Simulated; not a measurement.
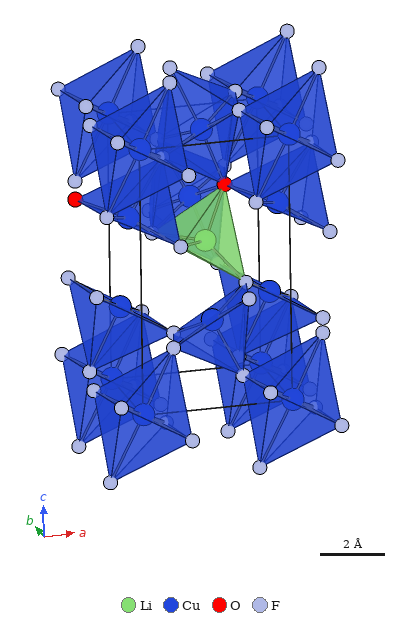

*The structure as given in the input (polyhedral view of the cell of the calculation, seen slightly off an axis; polyhedra are completed across the faces of the cell).*

# Field-gradient calculation of LiCu6OF11 (part 1 of 3)

The run: field-gradient calculation of LiCu6OF11 (19 atoms in the cell). Method and program: DFT, PBE, plane-wave PAW, default files, scalar-relativistic, spin-polarised.

The structure derives from a Materials Project entry. It belongs to a series of runs on one base structure; here: denser k-mesh and wider smearing, since the run found no gap. Figures and captions count atoms from 1; the log counts them from 0 in places.

### Output
```
Engine: dft, aarch64-unknown-linux-gnu
Pseudopotentials: kind: paw
Pseudopotential: Li, paw, valence charge 3, recommended cutoff 420 eV (normal), Li.paw
Pseudopotential: Cu, paw, valence charge 19, recommended cutoff 420 eV (normal), Cu.paw
Pseudopotential: O, paw, valence charge 6, recommended cutoff 420 eV (normal), O.paw
Pseudopotential: F, paw, valence charge 7, recommended cutoff 420 eV (normal), F.paw
Functional definition: PBE
  parameter kappa = 0.804
  parameter beta = 0.06672455060314922
  exchange = pbe_x(kappa = kappa, mu = beta*pi^2/3)
  correlation = pbe_c(beta = beta)
Crystal: 19 atoms, lattice volume = 221.860 Å³
Basis set: ecut = 420 eV, 4313 PW (Γ), exchange–correlation on 72×80×120 points (8 copies of the dense FFT grid, shifted against one another)
Bands: 124, of which v1, the nominal top of the filled ones, is band 100 counted from 1 (99 counted from 0)
Symmetry: 1 space group operations
Space group: P1 (ITA 1), of the structure as read, at distance tolerance 6.1e-5 Å
Magnetic group: BNS 1.1 (UNI 1), of the structure as read, at distance tolerance 6.1e-5 Å
k-points: 86 of 168 (time reversal used)
Non-local potential: Li, projectors of the file, l = 0: 3, l = 1: 2, l = 2: 1
Non-local potential: Cu, projectors of the file, l = 0: 3, l = 1: 2, l = 2: 3, l = 3: 1
Non-local potential: O, projectors of the file, l = 0: 2, l = 1: 2, l = 2: 1
Non-local potential: F, projectors of the file, l = 0: 2, l = 1: 2, l = 2: 1
PAW form: soft (Blöchl's): semilocal exchange-correlation on the pseudo side does not see the compensation charge
PAW one-centre angular grid: Li, 110 points (default); XC on 64 Gauss nodes
PAW one-centre angular grid: Cu, 590 points (default); XC on 64 Gauss nodes
PAW one-centre angular grid: O, 110 points (default); XC on 64 Gauss nodes
PAW one-centre angular grid: F, 110 points (default); XC on 64 Gauss nodes
Initial density: superposition of atomic densities (chi_scale 0.1, normalization cell, long waves kept (reshape's long-wave potential 0.85 eV rms))
Starting moments: Σ|m| = 6 μB on 6 of 19 sites
Initial wavefunctions: pseudopotential atomic-orbital guess
Functional: x = pbe(κ = 0.804, μ = 0.2195149727645171), c = pbe(β = 0.06672455060314922)
SCF iter   1: F=—  HF=-49449.091640 eV  |F-HF|=—  |Δ(HF+E_count)|=         —  Δρ=2.26e-1 (↑1.17e-1 ↓2.26e-1)  dr2=2.56e2  dr2_m=1.24e1  M=0.715 μB ∫|m|=0.853 μB  β_m=0.30  ethr=3.10e-3  ⟨swp⟩=5.5  Hψ=77768  notcnv=0  defer=805
preconditioner: auto → Kerker (q_TF=auto, 2.682 Å⁻¹)  [metal: Δε(μ)=0.001 eV  Ē_g=15.608 eV  σ=0.050 eV  W_gap=0.00  n_scr=72 (ndim 8)  ℏωp=30.5 eV  f_vac=0.118  D(μ)=16.77/eV (n_scr^D=190)]
spin=Collinear: Kerker preconditioning applied to the charge; magnetization (m = ρ↑ − ρ↓) channel mixes plain (no charge-response kernel on spin).
SCF iter   2: F=—  HF=-49417.313084 eV  |F-HF|=—  |Δ(HF+E_count)|=    3.18e1  Δρ=8.51e-2 (↑6.73e-2 ↓8.51e-2)  dr2=5.60e1  dr2_m=3.05e0  M=2.055 μB ∫|m|=2.126 μB  β_m=0.30  ethr=3.10e-3  ⟨swp⟩=3.1  Hψ=46477  notcnv=0  defer=2495
SCF iter   3: F=—  HF=-49413.289346 eV  |F-HF|=—  |Δ(HF+E_count)|=    4.02e0  Δρ=7.88e-2 (↑5.28e-2 ↓7.88e-2)  dr2=2.36e1  dr2_m=1.71e0  M=2.274 μB ∫|m|=2.324 μB  β_m=0.30  ethr=3.10e-3  ⟨swp⟩=2.4  Hψ=43493  notcnv=0  defer=2567
SCF iter   4: F=—  HF=-49412.775663 eV  |F-HF|=—  |Δ(HF+E_count)|=   5.14e-1  Δρ=7.78e-2 (↑4.97e-2 ↓7.78e-2)  dr2=4.98e1  dr2_m=1.50e0  M=1.808 μB ∫|m|=1.897 μB  β_m=0.30  ethr=3.10e-3  ⟨swp⟩=2.3  Hψ=36744  notcnv=0  defer=2528
SCF iter   5: F=—  HF=-49411.062253 eV  |F-HF|=—  |Δ(HF+E_count)|=    1.71e0  Δρ=4.40e-2 (↑2.81e-2 ↓4.40e-2)  dr2=1.17e1  dr2_m=5.73e-1  M=2.054 μB ∫|m|=2.100 μB  β_m=0.30  ethr=3.10e-3  ⟨swp⟩=3.0  Hψ=26170  notcnv=0  defer=2528
SCF iter   6: F=—  HF=-49411.027387 eV  |F-HF|=—  |Δ(HF+E_count)|=   3.49e-2  Δρ=5.06e-2 (↑3.13e-2 ↓5.06e-2)  dr2=1.50e1  dr2_m=4.25e-1  M=2.337 μB ∫|m|=2.382 μB  β_m=0.30  ethr=3.10e-3  ⟨swp⟩=2.0  Hψ=27860  notcnv=0  defer=2594
SCF iter   7: F=—  HF=-49410.678288 eV  |F-HF|=—  |Δ(HF+E_count)|=   3.49e-1  Δρ=2.50e-2 (↑2.06e-2 ↓2.50e-2)  dr2=3.92e0  dr2_m=1.47e-1  M=2.408 μB ∫|m|=2.456 μB  β_m=0.30  ethr=3.10e-3  ⟨swp⟩=2.6  Hψ=23908  notcnv=0  defer=2596
SCF iter   8: F=—  HF=-49410.799186 eV  |F-HF|=—  |Δ(HF+E_count)|=   1.21e-1  Δρ=4.50e-2 (↑1.67e-2 ↓4.50e-2)  dr2=8.03e0  dr2_m=5.73e-1  M=2.957 μB ∫|m|=2.997 μB  β_m=0.30  ethr=1.96e-3  ⟨swp⟩=2.0  Hψ=30725  notcnv=0  defer=2615
SCF iter   9: F=—  HF=-49410.433175 eV  |F-HF|=—  |Δ(HF+E_count)|=   3.66e-1  Δρ=1.75e-2 (↑1.26e-2 ↓1.75e-2)  dr2=1.34e0  dr2_m=1.53e-1  M=2.831 μB ∫|m|=2.882 μB  β_m=0.30  ethr=1.96e-3  ⟨swp⟩=2.3  Hψ=24949  notcnv=0  defer=2615
SCF iter  10: F=—  HF=-49410.486396 eV  |F-HF|=—  |Δ(HF+E_count)|=   5.32e-2  Δρ=3.08e-2 (↑1.52e-2 ↓3.08e-2)  dr2=3.57e0  dr2_m=2.78e-1  M=3.166 μB ∫|m|=3.216 μB  β_m=0.30  ethr=6.68e-4  ⟨swp⟩=2.0  Hψ=28844  notcnv=0  defer=2622
SCF iter  11: F=—  HF=-49410.330521 eV  |F-HF|=—  |Δ(HF+E_count)|=   1.56e-1  Δρ=8.15e-3 (↑8.01e-3 ↓8.15e-3)  dr2=2.37e-1  dr2_m=9.58e-2  M=3.110 μB ∫|m|=3.169 μB  β_m=0.30  ethr=6.68e-4  ⟨swp⟩=2.1  Hψ=23548  notcnv=0  defer=2634
SCF iter  12: F=—  HF=-49410.447272 eV  |F-HF|=—  |Δ(HF+E_count)|=   1.17e-1  Δρ=1.92e-2 (↑9.40e-3 ↓1.92e-2)  dr2=1.39e0  dr2_m=1.58e-1  M=3.051 μB ∫|m|=3.118 μB  β_m=0.30  ethr=1.18e-4  ⟨swp⟩=2.2  Hψ=33153  notcnv=0  defer=2636
SCF iter  13: F=—  HF=-49410.441951 eV  |F-HF|=—  |Δ(HF+E_count)|=   5.32e-3  Δρ=1.40e-2 (↑7.71e-3 ↓1.40e-2)  dr2=7.78e-1  dr2_m=9.92e-2  M=3.138 μB ∫|m|=3.209 μB  β_m=0.30  ethr=1.18e-4  ⟨swp⟩=1.5  Hψ=22844  notcnv=0  defer=2636
SCF iter  14: F=—  HF=-49410.427168 eV  |F-HF|=—  |Δ(HF+E_count)|=   1.48e-2  Δρ=7.11e-3 (↑4.45e-3 ↓7.11e-3)  dr2=1.38e-1  dr2_m=4.85e-2  M=3.158 μB ∫|m|=3.247 μB  β_m=0.30  ethr=1.18e-4  ⟨swp⟩=2.2  Hψ=19855  notcnv=0  defer=2636
Mixer restart at iter 14: flushing history
spin-set hold released at iteration 14 (site moments contracting): the magnetisation degrees of freedom join the quasi-Newton model from the next iteration; the mixer history was flushed
SCF iter  15: F=—  HF=-49410.441576 eV  |F-HF|=—  |Δ(HF+E_count)|=   1.44e-2  Δρ=9.86e-3 (↑5.73e-3 ↓9.86e-3)  dr2=3.20e-1  dr2_m=4.39e-2  M=2.997 μB ∫|m|=3.114 μB  β_m=0.26  ethr=6.92e-5  ⟨swp⟩=2.0  Hψ=23623  notcnv=0  defer=2636
SCF iter  16: F=—  HF=-49410.439406 eV  |F-HF|=—  |Δ(HF+E_count)|=   2.17e-3  Δρ=1.14e-2 (↑4.87e-3 ↓1.14e-2)  dr2=3.34e-1  dr2_m=7.63e-2  M=3.188 μB ∫|m|=3.329 μB  β_m=0.05  ethr=6.92e-5  ⟨swp⟩=2.0  Hψ=26697  notcnv=0  defer=2641
SCF iter  17: F=—  HF=-49410.434056 eV  |F-HF|=—  |Δ(HF+E_count)|=   5.35e-3  Δρ=5.33e-3 (↑3.79e-3 ↓5.33e-3)  dr2=7.17e-2  dr2_m=3.49e-2  M=3.118 μB ∫|m|=3.275 μB  β_m=0.04  ethr=6.92e-5  ⟨swp⟩=1.4  Hψ=20896  notcnv=0  defer=2651
SCF iter  18: F=—  HF=-49410.438957 eV  |F-HF|=—  |Δ(HF+E_count)|=   4.90e-3  Δρ=4.04e-3 (↑4.00e-3 ↓4.04e-3)  dr2=1.86e-2  dr2_m=3.17e-2  M=3.089 μB ∫|m|=3.320 μB  β_m=0.35  ethr=3.58e-5  ⟨swp⟩=1.0  Hψ=18812  notcnv=0  defer=2651
SCF iter  19: F=—  HF=-49410.449887 eV  |F-HF|=—  |Δ(HF+E_count)|=   1.09e-2  Δρ=5.37e-3 (↑4.21e-3 ↓5.37e-3)  dr2=3.42e-2  dr2_m=4.08e-2  M=3.083 μB ∫|m|=3.447 μB  β_m=0.47  ethr=9.29e-6  ⟨swp⟩=1.4  Hψ=18830  notcnv=0  defer=2651
SCF iter  20: F=—  HF=-49410.466322 eV  |F-HF|=—  |Δ(HF+E_count)|=   1.64e-2  Δρ=5.54e-3 (↑5.54e-3 ↓4.65e-3)  dr2=5.39e-2  dr2_m=4.08e-2  M=3.063 μB ∫|m|=3.623 μB  β_m=0.32  ethr=9.29e-6  ⟨swp⟩=2.0  Hψ=23624  notcnv=0  defer=2651
SCF iter  21: F=—  HF=-49410.476991 eV  |F-HF|=—  |Δ(HF+E_count)|=   1.07e-2  Δρ=5.42e-3 (↑3.43e-3 ↓5.42e-3)  dr2=2.18e-2  dr2_m=3.64e-2  M=3.012 μB ∫|m|=3.709 μB  β_m=0.25  ethr=9.29e-6  ⟨swp⟩=2.0  Hψ=24043  notcnv=0  defer=2653
SCF iter  22: F=—  HF=-49410.493667 eV  |F-HF|=—  |Δ(HF+E_count)|=   1.67e-2  Δρ=4.94e-3 (↑4.94e-3 ↓2.96e-3)  dr2=5.25e-2  dr2_m=1.89e-2  M=2.910 μB ∫|m|=3.803 μB  β_m=0.38  ethr=9.29e-6  ⟨swp⟩=2.0  Hψ=29244  notcnv=0  defer=2653
SCF iter  23: F=—  HF=-49410.501273 eV  |F-HF|=—  |Δ(HF+E_count)|=   7.61e-3  Δρ=5.44e-3 (↑4.13e-3 ↓5.44e-3)  dr2=1.18e-1  dr2_m=1.56e-2  M=2.817 μB ∫|m|=4.007 μB  β_m=0.46  ethr=9.29e-6  ⟨swp⟩=2.0  Hψ=37971  notcnv=0  defer=2653
SCF iter  24: F=—  HF=-49410.497462 eV  |F-HF|=—  |Δ(HF+E_count)|=   3.81e-3  Δρ=6.19e-3 (↑2.16e-3 ↓6.19e-3)  dr2=7.70e-2  dr2_m=2.49e-2  M=2.929 μB ∫|m|=4.137 μB  β_m=0.39  ethr=9.29e-6  ⟨swp⟩=2.0  Hψ=30417  notcnv=0  defer=2654
SCF iter  25: F=—  HF=-49410.499731 eV  |F-HF|=—  |Δ(HF+E_count)|=   2.27e-3  Δρ=9.47e-4 (↑8.00e-4 ↓9.47e-4)  dr2=9.74e-4  dr2_m=1.35e-3  M=2.939 μB ∫|m|=3.996 μB  β_m=0.53  ethr=9.29e-6  ⟨swp⟩=2.0  Hψ=33297  notcnv=0  defer=2654
SCF iter  26: F=—  HF=-49410.500217 eV  |F-HF|=—  |Δ(HF+E_count)|=   4.86e-4  Δρ=8.16e-4 (↑5.49e-4 ↓8.16e-4)  dr2=2.78e-3  dr2_m=4.11e-4  M=2.943 μB ∫|m|=4.051 μB  β_m=0.53  ethr=4.87e-7  ⟨swp⟩=2.0  Hψ=36441  notcnv=0  defer=2657
SCF iter  27: F=—  HF=-49410.500206 eV  |F-HF|=—  |Δ(HF+E_count)|=   1.08e-5  Δρ=5.84e-4 (↑4.50e-4 ↓5.84e-4)  dr2=1.67e-3  dr2_m=2.64e-4  M=2.948 μB ∫|m|=4.034 μB  β_m=0.60  ethr=4.87e-7  ⟨swp⟩=2.0  Hψ=30032  notcnv=0  defer=2657
SCF iter  28: F=—  HF=-49410.500189 eV  |F-HF|=—  |Δ(HF+E_count)|=   1.66e-5  Δρ=9.49e-4 (↑9.49e-4 ↓6.04e-4)  dr2=2.56e-3  dr2_m=6.29e-4  M=2.965 μB ∫|m|=4.073 μB  β_m=0.80  ethr=4.87e-7  ⟨swp⟩=1.7  Hψ=20478  notcnv=0  defer=2657
SCF iter  29: F=—  HF=-49410.500463 eV  |F-HF|=—  |Δ(HF+E_count)|=   2.73e-4  Δρ=1.14e-3 (↑9.44e-4 ↓1.14e-3)  dr2=3.67e-3  dr2_m=1.54e-3  M=2.990 μB ∫|m|=4.066 μB  β_m=0.90  ethr=4.87e-7  ⟨swp⟩=2.0  Hψ=32066  notcnv=0  defer=2657
SCF iter  30: F=—  HF=-49410.502139 eV  |F-HF|=—  |Δ(HF+E_count)|=   1.68e-3  Δρ=2.78e-3 (↑1.18e-3 ↓2.78e-3)  dr2=1.46e-2  dr2_m=5.29e-3  M=3.035 μB ∫|m|=4.125 μB  β_m=0.95  ethr=4.87e-7  ⟨swp⟩=2.0  Hψ=35972  notcnv=0  defer=2657  recentre
SCF iter  31: F=-49410.492423 eV  HF=-49410.501770 eV  |F-HF|=9.35e-3  |Δ(HF+E_count)|=   3.68e-4  Δρ=2.06e-3 (↑1.41e-3 ↓2.06e-3)  dr2=9.29e-3  dr2_m=3.80e-3  M=3.030 μB ∫|m|=4.125 μB  β_m=0.95  ethr=4.87e-7  ⟨swp⟩=2.0  Hψ=36289  notcnv=0  defer=2657
SCF iter  32: F=-49410.471471 eV  HF=-49410.504687 eV  |F-HF|=3.32e-2  |Δ(HF+E_count)|=   2.92e-3  Δρ=4.01e-3 (↑1.54e-3 ↓4.01e-3)  dr2=3.25e-2  dr2_m=9.30e-3  M=3.068 μB ∫|m|=4.155 μB  β_m=0.83  ethr=4.87e-7  ⟨swp⟩=2.0  Hψ=36370  notcnv=0  defer=2657  recentre
SCF iter  33: F=-49410.039416 eV  HF=-49410.520456 eV  |F-HF|=4.81e-1  |Δ(HF+E_count)|=   1.58e-2  Δρ=1.04e-2 (↑8.07e-3 ↓1.04e-2)  dr2=4.74e-1  dr2_m=4.68e-2  M=3.296 μB ∫|m|=4.373 μB  β_m=0.93  ethr=4.87e-7  ⟨swp⟩=2.3  Hψ=37882  notcnv=0  defer=2657  recentre
SCF iter  34: F=-49410.435667 eV  HF=-49410.507670 eV  |F-HF|=7.20e-2  |Δ(HF+E_count)|=   1.28e-2  Δρ=5.40e-3 (↑2.46e-3 ↓5.40e-3)  dr2=6.95e-2  dr2_m=1.66e-2  M=3.129 μB ∫|m|=4.206 μB  β_m=0.30  ethr=4.87e-7  ⟨swp⟩=2.4  Hψ=40475  notcnv=0  defer=2657  recentre
SCF iter  35: F=-49410.486674 eV  HF=-49410.503229 eV  |F-HF|=1.66e-2  |Δ(HF+E_count)|=   4.44e-3  Δρ=2.71e-3 (↑1.64e-3 ↓2.71e-3)  dr2=1.61e-2  dr2_m=5.59e-3  M=3.054 μB ∫|m|=4.152 μB  β_m=0.18  ethr=4.87e-7  ⟨swp⟩=2.0  Hψ=36838  notcnv=0  defer=2657  recentre
SCF iter  36: F=-49410.494809 eV  HF=-49410.501899 eV  |F-HF|=7.09e-3  |Δ(HF+E_count)|=   1.33e-3  Δρ=2.24e-3 (↑1.37e-3 ↓2.24e-3)  dr2=7.59e-3  dr2_m=5.00e-3  M=3.047 μB ∫|m|=4.141 μB  β_m=0.26  ethr=4.87e-7  ⟨swp⟩=2.0  Hψ=35976  notcnv=0  defer=2657
SCF iter  37: F=-49410.499761 eV  HF=-49410.502680 eV  |F-HF|=2.92e-3  |Δ(HF+E_count)|=   7.81e-4  Δρ=2.08e-3 (↑1.90e-3 ↓2.08e-3)  dr2=4.20e-3  dr2_m=7.01e-3  M=3.093 μB ∫|m|=4.186 μB  β_m=0.27  ethr=4.87e-7  ⟨swp⟩=2.0  Hψ=21385  notcnv=0  defer=2657
SCF iter  38: F=-49410.506449 eV  HF=-49410.504239 eV  |F-HF|=2.21e-3  |Δ(HF+E_count)|=   1.56e-3  Δρ=2.27e-3 (↑2.27e-3 ↓2.24e-3)  dr2=1.51e-4  dr2_m=1.03e-2  M=3.146 μB ∫|m|=4.238 μB  β_m=0.63  ethr=4.87e-7  ⟨swp⟩=2.0  Hψ=34711  notcnv=0  defer=2657
SCF iter  39: F=-49410.512598 eV  HF=-49410.509005 eV  |F-HF|=3.59e-3  |Δ(HF+E_count)|=   4.77e-3  Δρ=3.17e-3 (↑2.90e-3 ↓3.17e-3)  dr2=6.56e-4  dr2_m=1.86e-2  M=3.242 μB ∫|m|=4.340 μB  β_m=0.53  ethr=7.56e-8  ⟨swp⟩=2.1  Hψ=35662  notcnv=0  defer=2657
SCF iter  40: F=-49410.519756 eV  HF=-49410.521512 eV  |F-HF|=1.76e-3  |Δ(HF+E_count)|=   1.25e-2  Δρ=4.68e-3 (↑3.05e-3 ↓4.68e-3)  dr2=8.68e-3  dr2_m=2.97e-2  M=3.397 μB ∫|m|=4.505 μB  β_m=0.37  ethr=7.56e-8  ⟨swp⟩=2.9  Hψ=40842  notcnv=0  defer=2657
SCF iter  41: F=-49410.486206 eV  HF=-49410.506112 eV  |F-HF|=1.99e-2  |Δ(HF+E_count)|=   1.54e-2  Δρ=3.91e-3 (↑3.91e-3 ↓2.11e-3)  dr2=2.32e-2  dr2_m=1.42e-2  M=3.217 μB ∫|m|=4.309 μB  β_m=0.67  ethr=7.56e-8  ⟨swp⟩=2.9  Hψ=45654  notcnv=0  defer=2657  recentre
SCF iter  42: F=-49410.514087 eV  HF=-49410.541521 eV  |F-HF|=2.74e-2  |Δ(HF+E_count)|=   3.54e-2  Δρ=5.42e-3 (↑2.28e-3 ↓5.42e-3)  dr2=3.27e-2  dr2_m=2.74e-2  M=3.598 μB ∫|m|=4.722 μB  β_m=0.67  ethr=7.56e-8  ⟨swp⟩=3.0  Hψ=56100  notcnv=0  defer=2660  recentre
SCF iter  43: F=-49410.423466 eV  HF=-49410.535105 eV  |F-HF|=1.12e-1  |Δ(HF+E_count)|=   6.42e-3  Δρ=7.10e-3 (↑4.08e-3 ↓7.10e-3)  dr2=1.11e-1  dr2_m=3.77e-2  M=3.509 μB ∫|m|=4.618 μB  β_m=0.02  ethr=7.56e-8  ⟨swp⟩=3.0  Hψ=50305  notcnv=0  defer=2660  recentre
SCF iter  44: F=-49410.522375 eV  HF=-49410.522169 eV  |F-HF|=2.06e-4  |Δ(HF+E_count)|=   1.29e-2  Δρ=4.28e-3 (↑4.28e-3 ↓3.09e-3)  dr2=6.24e-3  dr2_m=2.66e-2  M=3.453 μB ∫|m|=4.561 μB  β_m=0.15  ethr=7.56e-8  ⟨swp⟩=3.0  Hψ=43941  notcnv=0  defer=2660
SCF iter  45: F=-49410.533439 eV  HF=-49410.529784 eV  |F-HF|=3.65e-3  |Δ(HF+E_count)|=   7.62e-3  Δρ=4.06e-3 (↑4.06e-3 ↓3.22e-3)  dr2=2.54e-3  dr2_m=2.65e-2  M=3.539 μB ∫|m|=4.655 μB  β_m=0.19  ethr=7.56e-8  ⟨swp⟩=2.2  Hψ=36038  notcnv=0  defer=2660
SCF iter  46: F=-49410.546990 eV  HF=-49410.543750 eV  |F-HF|=3.24e-3  |Δ(HF+E_count)|=   1.40e-2  Δρ=3.23e-3 (↑3.03e-3 ↓3.23e-3)  dr2=1.15e-3  dr2_m=1.97e-2  M=3.693 μB ∫|m|=4.823 μB  β_m=0.32  ethr=7.56e-8  ⟨swp⟩=3.0  Hψ=45373  notcnv=0  defer=2660
```

Time and hardware: the run behind this (19 atoms in its input) took 26 min of wall time on 2 threads of Arm Neoverse V2, with a peak memory of 2.9 GiB. Launch command: `dft run input.yaml --threads 2 --pin off --max-ram 5120MiB --backend cpu --events-out ev --progress --plain --runs-dir out`. The host was shared, so the time is rough. The program was a development build.
